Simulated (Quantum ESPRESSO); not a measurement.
# Angle-resolved view of the (211) face of fcc Al (24-atom slab), part 4 of 4

Wanted: the bands by layer, the work function or ionisation potential, and valence spectra of the (211) face of fcc Al (24-atom slab).

Quantum ESPRESSO 7.5; DFT, PBEsol, plane waves, ultrasoft GBRV pseudopotentials, scalar-relativistic.

So far, work function, upper face (eV): step 4 (planar potential and vacuum level) 4.22.

## Step 6: Bands by layer

The bands are solved at chosen points on the fixed potential, and their plane-wave coefficients give each state's share by layer.

Input file bands.in:

```
&control
  calculation = 'bands'
  prefix = 'pes'
  outdir = './tmp'
  pseudo_dir = './pp'
  verbosity = 'high'
/
&system
  ibrav = 0
  nat = 24
  ntyp = 1
  ecutwfc = 40.0
  ecutrho = 200.0
  occupations = 'smearing'
  nbnd = 59
  smearing = 'fd'
  degauss = 0.00367
/
&electrons
  conv_thr = 1.4e-07
  mixing_beta = 0.3
  electron_maxstep = 120
  mixing_mode = 'local-TF'
  diago_full_acc = .true.
/
ATOMIC_SPECIES
Al 26.9815 al_pbesol_v1.uspp.F.UPF
CELL_PARAMETERS angstrom
 2.863506460 0.000000000 0.000000000
 -5.727012930 7.014130450 0.000000000
 0.000000000 0.000000000 35.012331210
ATOMIC_POSITIONS crystal
Al 0.039921150 0.519960570 0.771050290
Al 0.876582350 0.188291180 0.747734370
Al 0.709766350 0.854883180 0.724804510
Al 0.540564140 0.520282070 0.700484740
Al 0.375854820 0.187927410 0.676873600
Al 0.207713020 0.853856510 0.653416840
Al 0.041783950 0.520891980 0.629923760
Al 0.875000000 0.187500000 0.606242690
Al 0.708333330 0.854166670 0.582633200
Al 0.541666670 0.520833330 0.559023710
Al 0.375000000 0.187500000 0.535414230
Al 0.208333330 0.854166670 0.511804740
Al 0.041666670 0.520833330 0.488195260
Al 0.875000000 0.187500000 0.464585770
Al 0.708333330 0.854166670 0.440976290
Al 0.541666670 0.520833330 0.417366800
Al 0.375000000 0.187500000 0.393757310
Al 0.208215410 0.854107710 0.370076240
Al 0.042286300 0.521143150 0.346583160
Al 0.874145180 0.187072590 0.323126410
Al 0.709436420 0.854718210 0.299515250
Al 0.540234120 0.520117060 0.275195490
Al 0.373417670 0.186708830 0.252265620
Al 0.210078440 0.855039220 0.228949720
K_POINTS crystal
35
 0.50000000 0.00000000 0.00000000 1
 0.45000000 0.00000000 0.00000000 1
 0.40000000 0.00000000 0.00000000 1
 0.35000000 0.00000000 0.00000000 1
 0.30000000 0.00000000 0.00000000 1
 0.25000000 0.00000000 0.00000000 1
 ! [... 27 more points ...]
 0.37500000 -0.37500000 0.00000000 1
 0.43750000 -0.43750000 0.00000000 1
```

Command:

```sh
OMP_NUM_THREADS=1 mpirun -n 4 pw.x -nk 4 -in bands.in > bands.out
```

The log of the run:

```text
[banner, memory and clock lines left out]
Program PWSCF v.7.5 starts

          URL

     Atomic positions and unit cell read from directory:
     ./tmp/pes.save/

     Message from routine setup:
     using ibrav=0 with symmetry is DISCOURAGED, use correct ibrav instead

     G-vector sticks info

     bravais-lattice index     =            0
     lattice parameter (alat)  =       5.4112  a.u.
     unit-cell volume          =    4745.5837 (a.u.)^3
     number of atoms/cell      =           24
     number of atomic types    =            1
     number of electrons       =        72.00
     number of Kohn-Sham states=           59
     kinetic-energy cutoff     =      40.0000  Ry
     charge density cutoff     =     200.0000  Ry
     Exchange-correlation= SLA  PW   PSX  PSC
                           (   1   4  10   8   0   0   0)

     celldm(1)=   5.411243  celldm(2)=   0.000000  celldm(3)=   0.000000
     celldm(4)=   0.000000  celldm(5)=   0.000000  celldm(6)=   0.000000

     crystal axes: (cart. coord. in units of alat)
               a(1) = (   1.000000   0.000000   0.000000 )
               a(2) = (  -2.000000   2.449490   0.000000 )
               a(3) = (   0.000000   0.000000  12.227083 )

     reciprocal axes: (cart. coord. in units 2 pi/alat)
               b(1) = (  1.000000  0.816496 -0.000000 )
               b(2) = (  0.000000  0.408248  0.000000 )
               b(3) = (  0.000000 -0.000000  0.081786 )

     PseudoPot. # 1 for Al read from file:
     ./pp/al_pbesol_v1.uspp.F.UPF
     Pseudo is Ultrasoft + core correction, Zval =  3.0
     Generated by new atomic code, or converted to UPF format
     Using radial grid of  893 points,  3 beta functions with:
                l(1) =   0
                l(2) =   1
                l(3) =   2
     Q(r) pseudized with  8 coefficients,  rinner =    0.900   0.900   0.900
                                                       0.900   0.900

     atomic species   valence    mass     pseudopotential
     Al                3.00    26.98150     Al( 1.00)

      2 Sym. Ops. (no inversion) found

                                    s                        frac. trans.

      isym =  1     identity

 cryst.   s( 1) = (     1          0          0      )
                  (     0          1          0      )
                  (     0          0          1      )

 cart.    s( 1) = (  1.0000000  0.0000000  0.0000000 )
                  (  0.0000000  1.0000000  0.0000000 )
                  (  0.0000000  0.0000000  1.0000000 )

      isym =  2     inv. 180 deg rotation - cart. axis [1,0,0]

 cryst.   s( 2) = (    -1          0          0      )
                  (     4          1          0      )
                  (     0          0          1      )

 cart.    s( 2) = ( -1.0000000 -0.0000000  0.0000000 )
                  (  0.0000000  1.0000000  0.0000000 )
                  (  0.0000000  0.0000000  1.0000000 )

   Cartesian axes

     site n.     atom                  positions (alat units)
         1        Al     tau(   1) = (  -1.0000000   1.2736382   9.4276959  )
         2        Al     tau(   2) = (   0.5000000   0.4612174   9.1426102  )
         3        Al     tau(   3) = (  -1.0000000   2.0940278   8.8622449  )
         4        Al     tau(   4) = (  -0.5000000   1.2744257   8.5648851  )
         5        Al     tau(   5) = (  -0.0000000   0.4603263   8.2761897  )
         6        Al     tau(   6) = (  -1.5000000   2.0915130   7.9893819  )
         7        Al     tau(   7) = (  -1.0000000   1.2759197   7.7021301  )
         8        Al     tau(   8) = (   0.5000000   0.4592794   7.4125797  )
         9        Al     tau(   9) = (  -1.0000000   2.0922727   7.1239045  )
        10        Al     tau(  10) = (  -0.5000000   1.2757760   6.8352293  )
        11        Al     tau(  11) = (  -0.0000000   0.4592794   6.5465542  )
        12        Al     tau(  12) = (  -1.5000000   2.0922727   6.2578790  )
        13        Al     tau(  13) = (  -1.0000000   1.2757760   5.9692040  )
        14        Al     tau(  14) = (   0.5000000   0.4592794   5.6805288  )
        15        Al     tau(  15) = (  -1.0000000   2.0922727   5.3918537  )
        16        Al     tau(  16) = (  -0.5000000   1.2757760   5.1031785  )
[...]
Crystallographic axes

     site n.     atom                  positions (cryst. coord.)
[...]
17        Al     tau(  17) = (  0.3750000  0.1875000  0.3937573  )
        18        Al     tau(  18) = (  0.2082154  0.8541077  0.3700762  )
        19        Al     tau(  19) = (  0.0422863  0.5211432  0.3465832  )
        20        Al     tau(  20) = (  0.8741452  0.1870726  0.3231264  )
        21        Al     tau(  21) = (  0.7094364  0.8547182  0.2995153  )
        22        Al     tau(  22) = (  0.5402341  0.5201171  0.2751955  )
        23        Al     tau(  23) = (  0.3734177  0.1867088  0.2522656  )
        24        Al     tau(  24) = (  0.2100784  0.8550392  0.2289497  )

     number of k points=    35  Fermi-Dirac smearing, width (Ry)=  0.0037
                       cart. coord. in units 2pi/alat
        k(    1) = (   0.5000000   0.4082482   0.0000000), wk =   0.0571429
        k(    2) = (   0.4500000   0.3674234   0.0000000), wk =   0.0571429
        k(    3) = (   0.4000000   0.3265986   0.0000000), wk =   0.0571429
        k(    4) = (   0.3500000   0.2857738   0.0000000), wk =   0.0571429
        k(    5) = (   0.3000000   0.2449489   0.0000000), wk =   0.0571429
        k(    6) = (   0.2500000   0.2041241   0.0000000), wk =   0.0571429
        k(    7) = (   0.2000000   0.1632993   0.0000000), wk =   0.0571429
        k(    8) = (   0.1500000   0.1224745   0.0000000), wk =   0.0571429
        k(    9) = (   0.1000000   0.0816496   0.0000000), wk =   0.0571429
        k(   10) = (   0.0500000   0.0408248   0.0000000), wk =   0.0571429
        k(   11) = (   0.0000000   0.0000000   0.0000000), wk =   0.0571429
        k(   12) = (   0.0000000   0.0510310   0.0000000), wk =   0.0571429
        k(   13) = (   0.0000000   0.1020621   0.0000000), wk =   0.0571429
        k(   14) = (   0.0000000   0.1530931   0.0000000), wk =   0.0571429
        k(   15) = (   0.0000000   0.2041241   0.0000000), wk =   0.0571429
        k(   16) = (   0.5000000   0.6123724   0.0000000), wk =   0.0571429
[...]
cryst. coord.
[...]
k(   28) = (   0.0714286   0.0714286   0.0000000), wk =   0.0571429
        k(   29) = (   0.0357143   0.0357143   0.0000000), wk =   0.0571429
        k(   30) = (   0.0625000  -0.0625000   0.0000000), wk =   0.0571429
        k(   31) = (   0.1250000  -0.1250000   0.0000000), wk =   0.0571429
        k(   32) = (   0.1875000  -0.1875000   0.0000000), wk =   0.0571429
        k(   33) = (   0.3125000  -0.3125000   0.0000000), wk =   0.0571429
        k(   34) = (   0.3750000  -0.3750000   0.0000000), wk =   0.0571429
        k(   35) = (   0.4375000  -0.4375000   0.0000000), wk =   0.0571429

     Dense  grid:   226607 G-vectors     FFT dimensions: (  25,  80, 300)

     Smooth grid:   162083 G-vectors     FFT dimensions: (  24,  72, 270)

     Dynamical RAM for                 wfc:      18.25 MB

     Dynamical RAM for     wfc (w. buffer):      18.25 MB

     Dynamical RAM for           str. fact:       3.46 MB

     Dynamical RAM for           local pot:       0.00 MB

     Dynamical RAM for          nlocal pot:      66.82 MB

     Dynamical RAM for                qrad:       0.32 MB

     Dynamical RAM for          rho,v,vnew:      24.11 MB

     Dynamical RAM for           G-vectors:      14.20 MB

     Dynamical RAM for          h,s,v(r/c):       0.64 MB

     Dynamical RAM for          <psi|beta>:       0.19 MB

     Dynamical RAM for                 psi:      36.50 MB

     Dynamical RAM for                hpsi:      36.50 MB

     Dynamical RAM for                spsi:      36.50 MB

     Dynamical RAM for      wfcinit/wfcrot:      36.58 MB

     Dynamical RAM for           addusdens:      75.21 MB

     The potential is recalculated from file :
     ./tmp/pes.save/charge-density

     negative rho (up, down):  5.950E-04 0.000E+00
     Starting wfcs are   96 randomized atomic wfcs

     Band Structure Calculation
     Davidson diagonalization with overlap

     Computing kpt #:     1  of     9 on this pool

     Computing kpt #:     2  of     9 on this pool

     Computing kpt #:     3  of     9 on this pool

     Computing kpt #:     4  of     9 on this pool

     Computing kpt #:     5  of     9 on this pool

     Computing kpt #:     6  of     9 on this pool

     Computing kpt #:     7  of     9 on this pool

     Computing kpt #:     8  of     9 on this pool

     Computing kpt #:     9  of     9 on this pool

     ethr =  1.94E-10,  avg # of iterations = 60.7

     End of band structure calculation

          k = 0.5000 0.4082 0.0000 ( 20162 PWs)   bands (ev):

    -3.9584  -3.9584  -3.6973  -3.6973  -3.2607  -3.2607  -2.6727  -2.6727
    -1.9508  -1.9508  -1.1554  -1.1554  -1.0970  -1.0970  -1.0567  -1.0567
    -0.8581  -0.8581  -0.8360  -0.8360  -0.4851  -0.4851  -0.4648  -0.4648
    -0.2021  -0.2021   0.0602   0.0602   0.4540   0.4540   0.8223   0.8223
     1.1446   1.1446   1.4243   1.4243   1.7680   1.7680   1.9413   1.9413
     2.5374   2.5374   2.8800   2.8800   2.9850   2.9850   3.6062   3.6062
     3.8661   3.8661   4.2657   4.2657   4.7920   4.7920   5.1836   5.1836
     5.4258   5.4258   6.3402

          k = 0.4500 0.3674 0.0000 ( 20161 PWs)   bands (ev):

    -4.7646  -4.5021  -4.0631  -3.4722  -3.0118  -2.7605  -2.7400  -2.4408
    -2.3211  -2.1794  -1.9309  -1.7556  -1.6850  -1.3018  -1.2363  -1.0714
    -1.0166  -0.8520  -0.7399  -0.6460  -0.5070  -0.4878  -0.2609  -0.2116
     0.0612   0.1499   0.2300   0.3824   0.5453   0.7298   0.9264   1.0397
     1.2788   1.3879   1.4348   1.8009   1.8782   1.9374   1.9663   2.2773
     2.5099   2.6186   2.7543   2.9957   3.0407   3.3612   3.5952   3.7629
     3.8838   4.1247   4.2619   4.3718   4.7650   4.9038   5.2727   5.4510
     5.5605   5.6577   5.7367

          k = 0.4000 0.3266 0.0000 ( 20176 PWs)   bands (ev):

    -5.4277  -5.1643  -4.7241  -4.1332  -3.6679  -3.4642  -3.3444  -2.9849
    -2.5255  -2.3808  -1.9296  -1.6888  -1.6318  -1.5395  -1.3686  -1.2430
[...]
5.1245   5.2124   5.3727

          k = 0.3500 0.2858 0.0000 ( 20240 PWs)   bands (ev):

[...]
5.3231   5.5233   5.6566

          k = 0.3000 0.2449 0.0000 ( 20273 PWs)   bands (ev):

[...]
5.8879   5.9569   6.1581

          k = 0.2500 0.2041 0.0000 ( 20292 PWs)   bands (ev):

[...]
6.0816   6.3395   6.7182

          k = 0.2000 0.1633 0.0000 ( 20268 PWs)   bands (ev):

[...]
6.5093   6.6038   6.8842

          k = 0.1500 0.1225 0.0000 ( 20338 PWs)   bands (ev):

[...]
6.9176   7.0190   7.0704

          k = 0.1000 0.0816 0.0000 ( 20367 PWs)   bands (ev):

[...]
7.2076   7.3957   7.4767

          k = 0.0500 0.0408 0.0000 ( 20373 PWs)   bands (ev):

[...]
7.4162   7.4959   7.6425

          k = 0.0000 0.0000 0.0000 ( 20393 PWs)   bands (ev):

[...]
7.3449   7.9570   8.0495

          k = 0.0000 0.0510 0.0000 ( 20341 PWs)   bands (ev):

[...]
7.5289   7.6866   8.0858

          k = 0.0000 0.1021 0.0000 ( 20351 PWs)   bands (ev):

[...]
7.8815   8.0715   8.1036

          k = 0.0000 0.1531 0.0000 ( 20324 PWs)   bands (ev):

[...]
8.0442   8.1218   8.3249

          k = 0.0000 0.2041 0.0000 ( 20338 PWs)   bands (ev):

[...]
8.5338   8.5871   8.8609

          k = 0.5000 0.6124 0.0000 ( 20128 PWs)   bands (ev):

[...]
4.7254   4.7254   4.9470

[...]
k = 0.0714 0.0875 0.0000 ( 20364 PWs)   bands (ev):

[...]
7.3640   7.4415   7.6243

          k = 0.0357 0.0437 0.0000 ( 20371 PWs)   bands (ev):

[...]
7.5189   7.5753   7.6567

          k = 0.0625 0.0255 0.0000 ( 20362 PWs)   bands (ev):

[...]
7.2107   7.4149   7.5774

          k = 0.1250 0.0510 0.0000 ( 20376 PWs)   bands (ev):

[...]
7.1097   7.1721   7.2282

          k = 0.1875 0.0765 0.0000 ( 20332 PWs)   bands (ev):

[...]
6.5344   6.7078   6.8464

          k = 0.3125 0.1276 0.0000 ( 20250 PWs)   bands (ev):

[...]
5.6513   5.8067   5.8805

          k = 0.3750 0.1531 0.0000 ( 20235 PWs)   bands (ev):

[...]
4.1000   4.1390   4.5339   4.5779   4.6697   4.7529   4.9935   5.0374
     5.1600   5.3680   5.5916

          k = 0.4375 0.1786 0.0000 ( 20176 PWs)   bands (ev):

    -4.4289  -4.1714  -4.0616  -3.8240  -3.7129  -3.3873  -3.1219  -2.8009
    -2.3826  -2.2502  -2.0839  -1.9902  -1.8921  -1.6583  -1.5526  -1.4914
    -1.2451  -1.1800  -0.9624  -0.6566  -0.4588  -0.2922  -0.1564   0.0412
     0.5255   0.6643   0.7671   0.9206   0.9492   1.1676   1.5163   1.7414
     1.8609   1.8979   2.0318   2.0825   2.3816   2.6075   2.8478   2.8833
     2.9755   3.0214   3.2967   3.3990   3.4203   3.5192   3.6151   3.8241
     3.9465   4.0080   4.2186   4.2879   4.3309   4.4423   4.4928   4.6648
     4.8204   4.9377   5.0159

     XML data file, pseudopotentials, collected wavefunctions

                                        0.00s GPU  (     560 calls)
```

It took 4.7 min on 4 MPI ranks of Arm Neoverse V2, shared host; 19 min of CPU time.

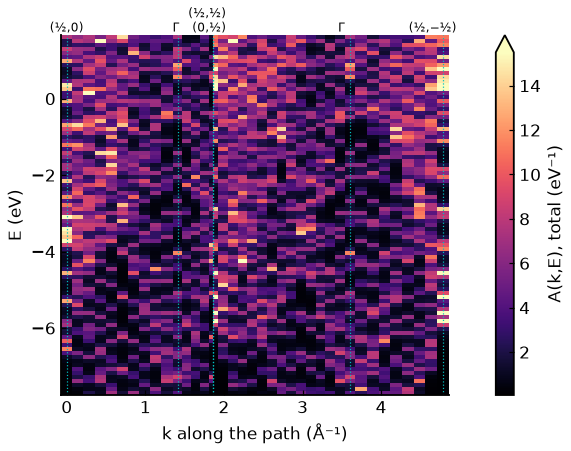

A(k,E), total over k along the path and E. Zero: Fermi level.

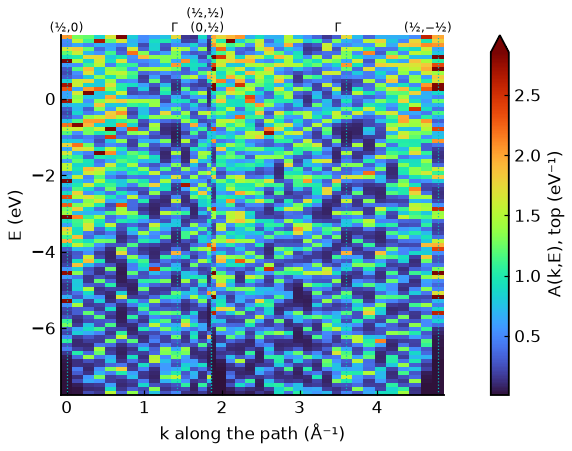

A(k,E), top over k along the path and E. Zero: Fermi level.

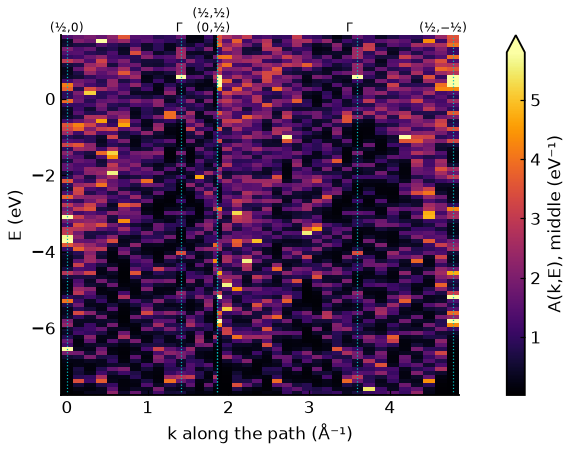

A(k,E), middle over k along the path and E. Zero: Fermi level.

Peaks of A(k,E) at the labelled points: for each region the eleven nearest the zero at most, each over 6 % of that point's highest, and the highest may be left out; weight and spread sum the levels within three half widths or 0.3 eV, so near peaks share levels. Peaks of the spectral function, the first 40 of 158 rows:

```tsv
point	weight on	E (eV)	A (1/eV)	weight near the peak	rms spread of levels (eV)
(½,0)	total	-1.8	13.21	2	0
(½,0)	total	-1.46	13.45	4	0.14
(½,0)	total	-1.18	13.4	4	0.14
(½,0)	total	-0.84	14.22	4	0.087
(½,0)	total	-0.68	13.92	4	0.087
(½,0)	total	-0.08	13.36	2	0
(½,0)	total	0.28	15.33	4	0.052
(½,0)	total	0.36	15.34	4	0.052
(½,0)	total	1	13.32	4	0.13
(½,0)	total	1.26	13.34	4	0.13
(½,0)	total	1.66	12.99	2	0
(½,0)	top	-1.8	2.87	0.438	0
(½,0)	top	-1.46	2.66	0.712	0.139
(½,0)	top	-1.18	2.136	0.712	0.139
(½,0)	top	-0.84	2.462	0.696	0.087
(½,0)	top	-0.68	2.439	0.696	0.087
(½,0)	top	-0.08	2.789	0.421	0
(½,0)	top	0.28	2.619	0.703	0.052
(½,0)	top	0.36	2.801	0.703	0.052
(½,0)	top	1	3	0.844	0.13
(½,0)	top	1.26	2.63	0.844	0.13
(½,0)	top	1.66	3.48	0.54	0
(½,0)	middle	-1.8	2.973	0.443	0
(½,0)	middle	-1.46	3.461	1.088	0.14
(½,0)	middle	-1.18	3.865	1.088	0.14
(½,0)	middle	-0.84	5.235	1.297	0.085
(½,0)	middle	-0.68	3.854	1.297	0.085
(½,0)	middle	-0.08	3.993	0.6	0
(½,0)	middle	0.28	4.196	1.105	0.052
(½,0)	middle	0.36	4.281	1.105	0.052
(½,0)	middle	1	3.101	0.94	0.13
(½,0)	middle	1.26	3.167	0.94	0.13
(½,0)	middle	1.66	2.329	0.354	0
Γ	total	-1.72	6.765	2	0.15
Γ	total	-1.42	6.662	1	0
Γ	total	-0.48	6.833	2	0.116
Γ	total	-0.26	6.959	3	0.189
Γ	total	-0.02	6.952	2	0.115
Γ	total	0.58	13.65	5	0.123
Γ	total	0.82	16.58	5	0.123
```

States with weight above 0.08 nearest the zero at (½,0) of the zone, within the window kept, -8.0 to 1.7 eV (levels that the program groups as degenerate share a row):

```tsv
E (eV)	weight, total	weight, top	weight, middle
-1.47	2.00	0.40	0.51
-1.19	2.00	0.31	0.58
-0.84	2.00	0.35	0.76
-0.67	2.00	0.35	0.54
-0.08	2.00	0.42	0.60
0.27	2.00	0.33	0.54
0.37	2.00	0.37	0.56
0.99	2.00	0.45	0.46
1.25	2.00	0.39	0.48
1.65	2.00	0.54	0.35
```

States with weight above 0.08 nearest the zero at (0,½) of the zone, within the window kept, -8.0 to 1.7 eV (levels that the program groups as degenerate share a row):

```tsv
E (eV)	weight, total	weight, top	weight, middle
-1.71	1.00	0.22	0.26
-1.46	1.00	0.29	0.17
-1.15	1.00	0.21	0.26
-0.94	1.00	0.21	0.25
-0.44	1.00	0.17	0.28
-0.41	1.00	0.25	0.20
0.49	1.00	0.14	0.36
0.57	1.00	0.22	0.26
0.66	1.00	0.20	0.23
1.06	1.00	0.18	0.31
```

States with weight above 0.08 nearest the zero at (½,½) of the zone, within the window kept, -8.0 to 1.7 eV (levels that the program groups as degenerate share a row):

```tsv
E (eV)	weight, total	weight, top	weight, middle
-0.81	2.00	0.37	0.52
-0.41	2.00	0.24	0.80
-0.10	2.00	0.24	0.48
0.23	2.00	0.38	0.48
0.34	2.00	0.31	0.57
0.43	2.00	0.18	0.94
0.59	2.00	0.24	0.93
0.76	2.00	0.41	0.29
0.84	2.00	0.40	0.45
1.08	2.00	0.41	0.54
```

## Step 7: Summary of results

```yaml
work_function: 4.22 eV
```

What this shows: The Fermi level of the (211) face of fcc Al (24-atom slab) lies 4.22 eV below the vacuum. Only the strongest levels a point were stored, too few to count surface states. At 21.2 eV the valence spectrum has its highest listed peaks within 10.8 eV at 0.5 eV (Al 3s), 1.4 eV (Al 3s), 2.5 eV (Al 3s), 3.5 eV (Al 3s) and 4.6 eV (Al 3s). At 1486.7 eV the valence spectrum has its highest listed peaks within 11.1 eV at 0.5 eV (Al 3s), 2.5 eV (Al 3s), 3.6 eV (Al 3s) and 4.6 eV (Al 3s). The shell named is the one with most of the intensity, cross sections included, not always the one with most states there. In the main run, from 1486.7 eV towards hard X-rays the Al 3s share grows by 11 points, as its cross section falls more slowly with photon energy than those of the shells it gains on.

[Logs are printed without paths, hosts, clocks, repeated set-up lines and the standing remarks that a program may print on its own settings, such as how far it seeks lower states.]

[Hosts, paths, dates, database ids (printed as entryN), source tags and the programs' standing remarks are cut or masked in the printed files.]

[Maps of the electrostatic potential energy from the unnamed code leave out the sawtooth potential of an applied field or a dipole correction, so their vacuum need not be flat; work functions include it.]
